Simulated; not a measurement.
# Ca3GeN: element swaps in one structure, part 4 of 4

The structure type of Ca3GeN is kept and its elements are changed: Ca → Mg, N → As; N → Sb. Wanted are volume, gap and formation energy of each.

DFT PBEsol, scalar-relativistic, plane waves, PAW. Earlier steps stand in the parts before.

**10. The crystals compared**

Lengths are those of the vectors of the cell that was run:

| swap | formula | volume (Å³/atom) | a (Å) | b (Å) | c (Å) | gap (eV) | space group | ΔH_f (eV/atom) |
| --- | --- | --- | --- | --- | --- | --- | --- | --- |
| none | Ca3GeN | 21.50 | 4.755 | 4.755 | 4.755 | metal | Pm-3m (221) | -0.802 |
| Ca → Mg, N → As | Mg3GeAs | 23.80 | 4.919 | 4.919 | 4.919 | metal | Pm-3m (221) | 0.073 |
| N → Sb | Ca3GeSb | 37.43 | 5.720 | 5.720 | 5.720 | metal | Pm-3m (221) | -0.205 |

Lengths are those of the computed cell. ΔH_f is taken against the elements in their standard states, computed with the same functional; temperature and zero-point motion are left out.

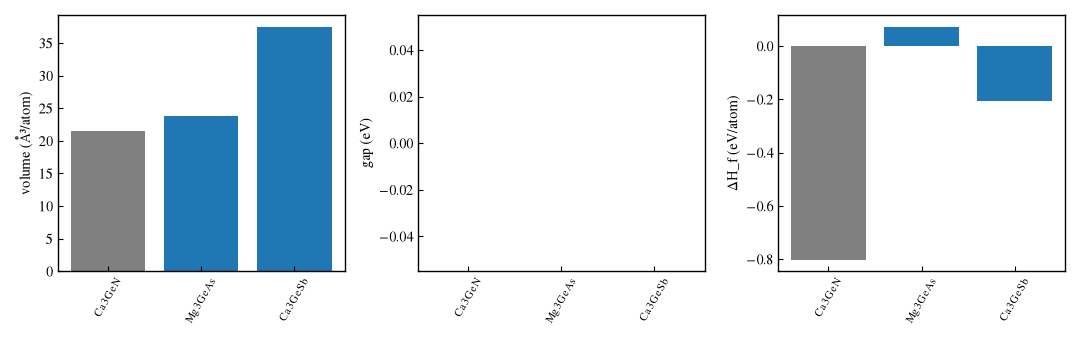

Volume, gap and formation energy of each crystal; the start is grey.

**11. Summary of results**

This closing draws on all 4 parts.

| quantity | value |
| --- | --- |
| Ca → Mg, N → As (Mg3GeAs) | 23.80 Å³/atom, gap none (metal), ΔH_f +0.07 eV/atom |
| N → Sb (Ca3GeSb) | 37.43 Å³/atom, gap none (metal), ΔH_f -0.20 eV/atom |

What this shows: The volume per atom runs from +10.7 % (Mg3GeAs) to +74.1 % (Ca3GeSb) against the relaxed parent. All of them are metals at this level. Ca3GeN has the lowest formation energy in this structure (-0.80 eV/atom). Mg3GeAs lies above the elements, so it would not form from them in this structure. A negative value alone does not show stability: other structures and competing compounds were not computed. The runs treat Sb without spin-orbit coupling. Spin polarisation is off in the runs that give these values; a magnetic solution could lie lower.

Wall-clock times with 5 atoms in the input: PBEsol single point (2 runs), 2.5 to 4.2 s each on one thread; PBEsol cell relaxation (5 runs), 10 to 37 s each on 1 to 2 threads. They ran on Arm Neoverse V1. Launch command of the longest: `dft run input.yaml --threads 1 --pin off --max-ram 2560MiB --backend cpu --events-out ev --progress --plain --runs-dir out`. The times give a sense of scale, and aren't a controlled comparison. The hosts were shared with other jobs. The program was a development build.
